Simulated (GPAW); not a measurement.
**How little is enough? Convergence of the optics of AlP**

Aim: the cheapest settings that give the static response of AlP within 1 % of the best run.

Calculated with GPAW 26.7.0; DFT, PBE, plane-wave PAW (GPAW data sets), scalar-relativistic, RPA, optical limit.

The database entry behind the starting cell differs from later determinations by our own check (0.1 to 0.3 % short, probably kX units), so it need not match the best structure at ambient conditions.

### Step 1. Starting point

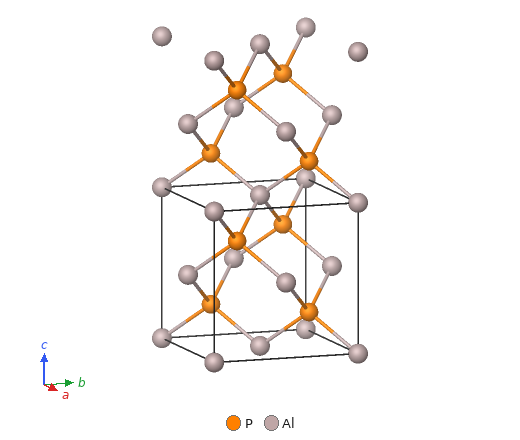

Start, viewed slightly off an axis; phosphorus orange, aluminium light grey. 1×1×2 cells are drawn. This picture shows the conventional cell, with its axes. Bonds to atoms that aren't drawn are left out. Some periodic images of atoms are drawn too.

### Step 2. Ground state

First the ground state: is it a metal or has it a gap?

gs.py

```python
from ase import Atoms
from ase.dft.bandgap import bandgap
from gpaw import GPAW, PW, FermiDirac

atoms = Atoms(['P', 'Al'],
              cell=[[0.000000000000, 2.725500000000, 2.725500000000],
                    [2.725500000000, 0.000000000000, 2.725500000000],
                    [2.725500000000, 2.725500000000, 0.000000000000]],
              scaled_positions=[[0.750000000000, 0.750000000000, 0.750000000000],
                                [0.000000000000, 0.000000000000, 0.000000000000]],
              pbc=[True, True, True])
atoms.calc = GPAW(mode=PW(500), xc='PBE', kpts={'size': (7, 7, 7), 'gamma': True},
                  occupations=FermiDirac(0.05), maxiter=150, txt='gs.txt')
print('energy (eV)', atoms.get_potential_energy())
print('Fermi level (eV)', atoms.calc.get_fermi_level())
print('valence electrons', atoms.calc.get_number_of_electrons())
print('gap (eV)', bandgap(atoms.calc, output=None)[0])
print('direct gap (eV)', bandgap(atoms.calc, direct=True, output=None)[0])
atoms.calc.write('gs.gpw')
```

Run with:

```console
OMP_NUM_THREADS=1 python gs.py
```

Numbers of over 12 decimals in the logs are rounded to 6 here.

The log of the run:

```text
__  _  _
 | _ |_)|_||  |
 |__||  | ||/\| - 26.7.0

Versions:
  Python: 3.12.14
  ASE:    3.29.0
  Numpy:  2.5.5
  Scipy:  1.18.1
  Libxc:  7.0.0

Input parameters:
  mode=PW(ecut=500.0),
  kpts=MonkhorstPack(size=(7, 7, 7), gamma=True),
  maxiter=150,
  occupations=Occupations(name='fermi-dirac', width=0.05, fixmagmom=False),
  xc=XC(name='PBE')

Diagonalizing LCAO Hamiltonian
Converting LCAO to pw mode

[...]
|          6 |         8.862 |     0.000 |
|          7 |         8.862 |     0.000 |

Gap: 1.696 eV
Transition (v -> c):
  (s=0, k=0, n=3, [0.00, 0.00, 0.00]) -> (s=0, k=16, n=4, [0.43, 0.43, 0.00])
Direct/indirect transitions are different
Direct gap: 3.343 eV
Transition at: (s=0, k=0, n=3, [0.00, 0.00, 0.00])

--- standard output ---
energy (eV) -10.323186
Fermi level (eV) 5.133052
valence electrons 8.0
gap (eV) 1.696117
direct gap (eV) 3.343276
[key lines of the parts left out:]
Converged in 8 steps
Free energy:     -10.323186
dipole moment: (-6.402293, -6.402293, -6.402293)  # |e|*Ang
```

Run time: 3.6 s. Hardware: 1 thread of Arm Neoverse V1, shared host; peak memory 0.13 GiB.

There is a gap, 1.70 eV on this mesh (points off the mesh can give less), so no carriers' term is needed.

### Step 3. Bands for the response

At the fixed density, many empty bands are solved on the mesh of the response, since the spectrum sums over them.

nscf.py

```python
from ase.dft.bandgap import bandgap
from gpaw import GPAW, FermiDirac

calc = GPAW('gs.gpw').fixed_density(kpts={'size': (11, 11, 11), 'gamma': True}, nbands=44, convergence={'bands': 38},
                                    occupations=FermiDirac(0.001), txt='nscf.txt')
print('gap (eV)', bandgap(calc, output=None)[0])
print('direct gap (eV)', bandgap(calc, direct=True, output=None)[0])
print('top band over the Fermi level (eV)', min(calc.get_eigenvalues(kpt=k)[37] for k in range(len(calc.get_ibz_k_points()))) - calc.get_fermi_level())
calc.write('full.gpw', mode='all')
```

Run with:

```console
OMP_NUM_THREADS=1 python nscf.py
```

The log of the run:

```text
Diagonalizing LCAO Hamiltonian
Converting LCAO to pw mode
convergence criteria:
- Maximum integral of absolute [eigenst]ate change: 4e-08 eV^2 / valence electron
maximum number of iterations: 150

SCF iterations
|iter     |      energy | eigst |  dens |
|iter:   1||             | +4.05 |       |
|iter:   2||             | +2.70 |       |
|iter:   3||             | +1.69 |       |
[...]
|iter:  17||             | -6.90 |       |
|iter:  18||             | -7.19 |       |
|iter:  19||             | -7.59c|       |
SCF steps: 19
  __  _  _
 | _ |_)|_||  |
 |__||  | ||/\| - 26.7.0

Versions:
  Python: 3.12.14
  ASE:    3.29.0
  Numpy:  2.5.5
  Scipy:  1.18.1
  Libxc:  7.0.0

Input parameters:
  mode=PW(ecut=500.0),
  convergence={'bands': 38},
  gpts=array([20, 20, 20]),
  kpts=MonkhorstPack(size=(11, 11, 11), gamma=True),
  maxiter=150,
  nbands=44,
  occupations=Occupations(name='fermi-dirac', width=0.001, fixmagmom=False),
  parallel={},
  xc=XC(name='PBE')

--- standard output ---
gap (eV) 1.619547
direct gap (eV) 3.343276
top band over the Fermi level (eV) 41.286436
```

The job ended after 57 s (1 thread; peak memory 0.18 GiB).

### Step 4. Dielectric function, RPA

Transitions between filled and empty bands, summed over the zone, give the optical response, so mesh, band count and broadening shape it.

The induced potential is part of this response.

df.py

```python
from gpaw.response.df import DielectricFunction

df = DielectricFunction('full.gpw', frequencies={'type': 'nonlinear', 'domega0': 0.03, 'omega2': 8},
                        ecut=60,
                        eta=0.15,
                        nbands=38,
                        txt='df.txt')
for direction in ['x']:
    df.get_dielectric_function(xc='RPA', direction=direction, filename=f'df_{direction}.csv')
```

Run with:

```console
OMP_NUM_THREADS=1 python df.py
```

The log of the run:

```text
Using integrator: PointIntegrator
NonLinearFrequencyDescriptor(from 0.000 to 57.067 eV, 482 points)
Nonperiodic BCs:  [False False False]
Using integrator: PointIntegrator
NonLinearFrequencyDescriptor(from 0.000 to 57.067 eV, 482 points)
Nonperiodic BCs:  [False False False]

Calculating chi0 body with:
    Ground state adapter containing:
    Number of spins: 1
    Number of kpoints: 1331
    Number of irreducible kpoints: 56
    Number of completely occupied states: 4
    Number of partially occupied states: 4

    Linear response parametrization:
    q_c: [0.0, 0.0, 0.0]
[...]
Calculating chi0 optical extensions with:
    Ground state adapter containing:
    Number of spins: 1
    Number of kpoints: 1331
    Number of irreducible kpoints: 56
    Number of completely occupied states: 4
    Number of partially occupied states: 4

    Linear response parametrization:
    Number of frequency points: 482
    Planewave cutoff: 60.0
    Number of bands: 38
    Number of planewaves: 51
    Broadening (eta): 0.15
Integrating chi0 head and wings.

Symmetries of q_c:
    Direct symmetries (Uq -> q): 24
    Indirect symmetries (TUq -> q): 24
In total 48 allowed symmetries.

56 groups of equivalent kpoints. 95.792637% reduction.

Integral kind: spectral function wings
```

It took 5.1 s on 1 thread; peak memory 0.25 GiB.

Values under the direct gap are tails of Lorentzian lines. The Im ε, E ∥ x by photon energy; read off at these points:

```csv
photon energy (eV),"Im ε, E ∥ x"
0.0,0
1.0,0.0872
2.0,0.245
3.0,0.886
4.0,11.2
4.5,20.2
5.0,15.8
5.7,13.9
6.0,8.03
7.0,4.57
8.0,4.13
9.0,2.27
10.0,1.66
11.0,1.09
12.0,0.901
13.0,0.505
14.0,0.484
```

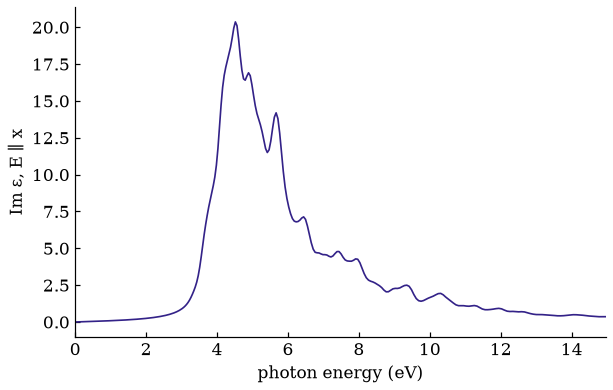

Im ε, E ∥ x against photon energy.

The most distinct maxima of the Im ε, E ∥ x lie at 4.52 and 5.66 eV, the highest at 4.52 eV. 

### Step 5. K-mesh of the sum at mesh points

A plain sum over mesh points converges slowly, because sharp features of the joint density of states are sampled at few places.

df.py: that of step 4 with these lines changed.

```diff
@@ -5,3 +5,3 @@
                         eta=0.15,
-                        nbands=38,
+                        nbands=26,
                         txt='df.txt')
```

Each run of this series follows a band step on its own mesh, and only the first axis is run.

```csv
k-mesh of the sum at mesh points,"electronic dielectric constant ε∞, mean over x, y and z (by symmetry where fewer were run)",against the last (%),curve against the last (%),time,memory (GiB)
4×4×4,10.65,+41.42,69.1,6.7 s,0.24
6×6×6,8.294,+10.10,35.4,11 s,0.24
8×8×8,7.702,+2.24,24.4,16 s,0.24
11×11×11,7.533,+0.00,0.0,62 s,0.25
```

The curve's departure is the area between Im ε of a run and of the last, over the area under the last, as far as both reach. Times are for 1 thread of Arm Neoverse V1, shared host, the bands' step included.

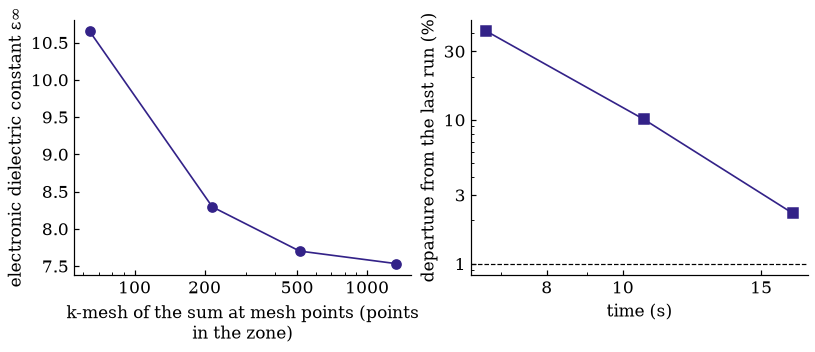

The result against the k-mesh of the sum at mesh points, and its departure from the last run against time; the dashed line marks 1 %.

The Im ε has structure finer than the step of the table below, so its rows give means over 1 eV, whole bins alone (the curve runs from 0 to 15.0 eV). Peaks (eV: height): 4×4×4 3.8: 32.6, 4.4: 37.9, 5.7: 20.2; 8×8×8 4.5: 27.1, 5.7: 13.0; 11×11×11 4.5: 20.4, 5.7: 14.2.

The runs together. The Im ε by photon energy; means over each step:

```csv
photon energy (eV),4×4×4,8×8×8,11×11×11
1,0.176,0.0964,0.0897
2,0.568,0.285,0.258
3,4.78,1.60,1.20
4,27.0,13.9,12.1
5,16.2,12.3,15.4
6,8.30,10.9,9.46
7,2.53,5.72,4.90
8,1.76,2.51,3.66
9,3.18,2.53,2.30
10,3.09,1.87,1.69
11,1.24,1.19,1.14
12,0.865,0.784,0.811
13,0.499,0.539,0.551
14,0.325,0.469,0.450
```

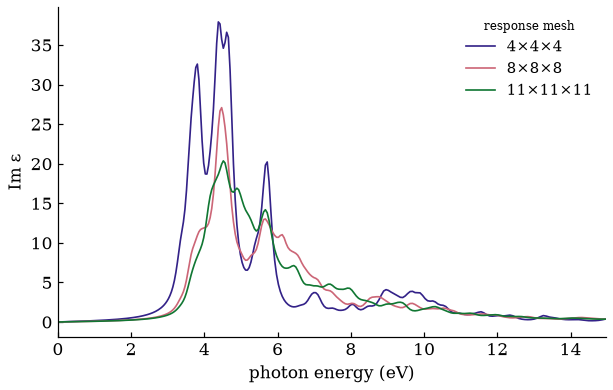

Im ε, plotted against photon energy.

The last two runs still differ by 2.2 %, so the k-mesh of the sum at mesh points isn't converged to 1 % within this series. The curve still moves by 24 % between the last two runs.

### Step 6. Number of bands

Each empty band adds transitions at higher energy and a little to the static response.

df.py: that of step 5 with these lines changed.

```diff
@@ -5,3 +5,3 @@
                         eta=0.15,
-                        nbands=26,
+                        nbands=7,
                         txt='df.txt')
```

The other runs of the series differ from it in this setting alone.

```csv
number of bands,"electronic dielectric constant ε∞, mean over x, y and z (by symmetry where fewer were run)",against the last (%),main peak (eV),time,memory (GiB)
7 bands,7.29,-3.23,4.53,60 s,0.23
9 bands,7.435,-1.30,4.53,60 s,0.23
14 bands,7.484,-0.65,4.52,61 s,0.24
24 bands,7.524,-0.12,4.52,62 s,0.24
38 bands,7.533,+0.00,4.52,62 s,0.25
```

Times are for 1 thread of Arm Neoverse V1, shared host, the bands' step included.

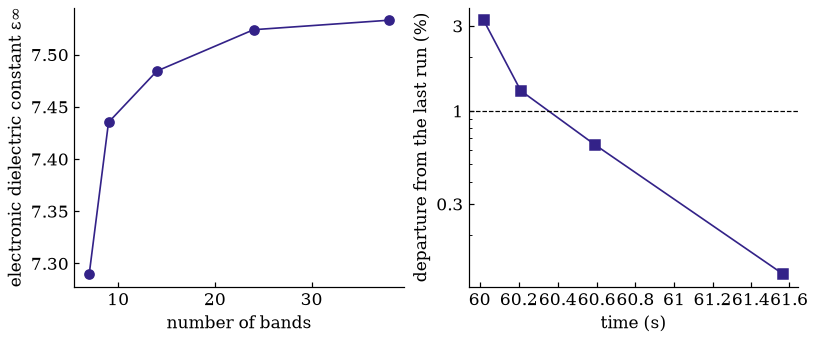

The result against the number of bands, and its departure from the last run against time; the dashed line marks 1 %.

The Im ε has structure finer than the step of the table below, so its rows give means over 0.5 eV, whole bins alone (the curve runs from 0 to 5.22 eV). Peaks (eV: height): 7 bands 4.52: 19.8; 14 bands 4.52: 20.1; 38 bands 4.52: 20.4.

The runs together. Table of Im ε by photon energy; means over each step:

```csv
photon energy (eV),7 bands,14 bands,38 bands
0.5,0.0400,0.0403,0.0407
1.0,0.0862,0.0869,0.0878
1.5,0.148,0.149,0.151
2.0,0.244,0.246,0.248
2.5,0.426,0.429,0.433
3.0,0.939,0.944,0.953
3.5,4.00,4.01,4.05
4.0,11.7,11.8,11.9
4.5,18.2,18.5,18.7
```

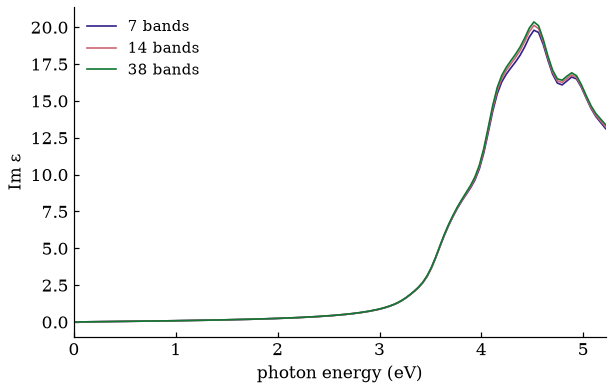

Im ε, plotted against photon energy.

From 14 bands on, the result stays within 1 % of the last run, at 97 % of its time.

### Step 7. Local-field cutoff

This series holds local fields. The dielectric matrix grows with this cutoff, and its cost grows faster.

df.py

```python
from gpaw.response.df import DielectricFunction

df = DielectricFunction('full.gpw', frequencies={'type': 'nonlinear', 'domega0': 0.03, 'omega2': 8},
                        ecut=10,
                        eta=0.15,
                        nbands=38,
                        txt='df.txt')
for direction in ['x']:
    df.get_dielectric_function(xc='RPA', direction=direction, filename=f'df_{direction}.csv')
```

The other runs of the series differ from it in this setting alone.

```csv
local-field cutoff,"electronic dielectric constant ε∞, mean over x, y and z (by symmetry where fewer were run)",against the last (%),main peak (eV),curve against the last (%),time,memory (GiB)
10 eV,8.663,+15.89,4.49,20.8,62 s,0.2
20 eV,7.813,+4.52,4.51,6.3,62 s,0.2
40 eV,7.713,+3.18,4.51,5.5,62 s,0.2
60 eV,7.533,+0.77,4.52,1.2,62 s,0.25
100 eV,7.479,+0.05,4.52,0.1,64 s,0.37
150 eV,7.475,+0.00,4.52,0.0,70 s,0.82
```

Times are for 1 thread of Arm Neoverse V1, shared host, the bands' step included.

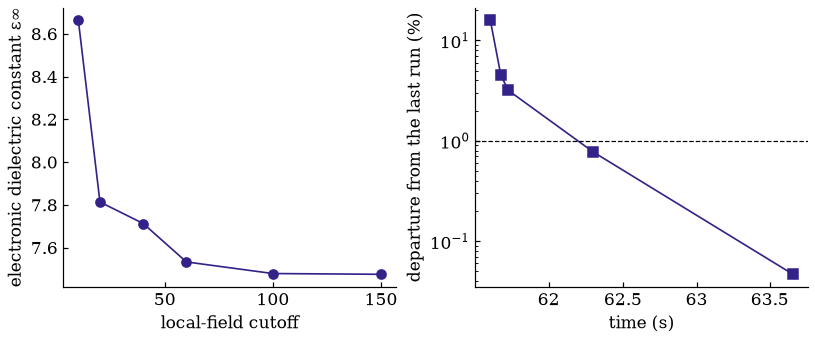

The result against the local-field cutoff, and its departure from the last run against time; the dashed line marks 1 %.

The runs together. Table of Im ε by photon energy; read off at these points:

```csv
photon energy (eV),10 eV,60 eV,150 eV
0.0,0,0,0
1.0,0.108,0.0872,0.0859
2.0,0.304,0.245,0.241
3.0,1.10,0.886,0.868
4.0,14.8,11.2,10.9
4.5,26.0,20.2,19.8
5.0,18.9,15.8,15.7
5.6,16.7,13.7,13.6
6.0,8.49,8.03,8.10
7.0,5.03,4.57,4.58
8.0,3.59,4.13,4.18
9.0,2.21,2.27,2.28
10.0,1.54,1.66,1.67
11.0,0.801,1.09,1.10
12.0,0.621,0.901,0.912
13.0,0.362,0.505,0.509
14.0,0.386,0.484,0.488
```

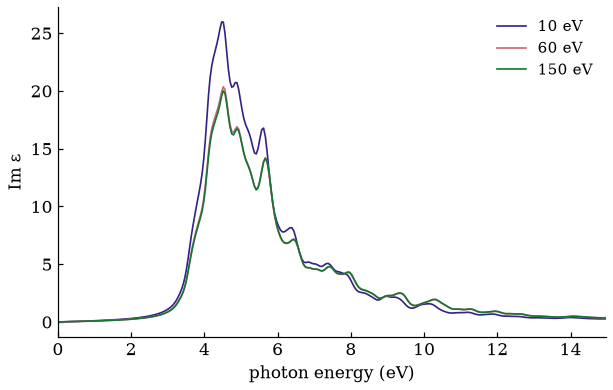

Im ε against photon energy.

From 60 eV on, the result stays within 1 % of the last run, at 88 % of its time. The whole curve is within 5 % from 60 eV on. The first run holds no local fields at all, since the cutoff lies under the shortest reciprocal vector.

### Step 8. What came out

| Property | Result |
| --- | --- |
| k-mesh of the sum at mesh points | not converged (7.533, 62 s) |
| number of bands | 14 bands (7.484, 61 s) |
| local-field cutoff | 60 eV (7.533, 62 s) |

What this shows: Settings that hold the static response within 1 %: local-field cutoff: 60 eV; number of bands: 14 bands. Not converged here: k-mesh of the sum at mesh points. The static response is most sensitive to the k-mesh of the sum at mesh points, where the cheapest run is off by 41.4 %. For the whole curve within 5 %: local-field cutoff: 60 eV. Converging each setting alone doesn't prove that they hold together. Convergence concerns the numerics only. Excitons and phonon-assisted transitions are missing; PBE gaps are as a rule too small, which pulls the onset down and ε∞ up. The sum runs over mesh points, so small or evenly spaced maxima can still be ripples of the mesh.

[Machine, clock and banner lines and Python warnings are left out of the logs.]

[Logs are printed without paths, hosts, clocks, repeated set-up lines and the standing remarks that a program may print on its own settings, such as how far it seeks lower states.]

[Hosts, paths, dates, database ids (printed as entryN), source tags and the programs' standing remarks are cut or masked in the printed files.]
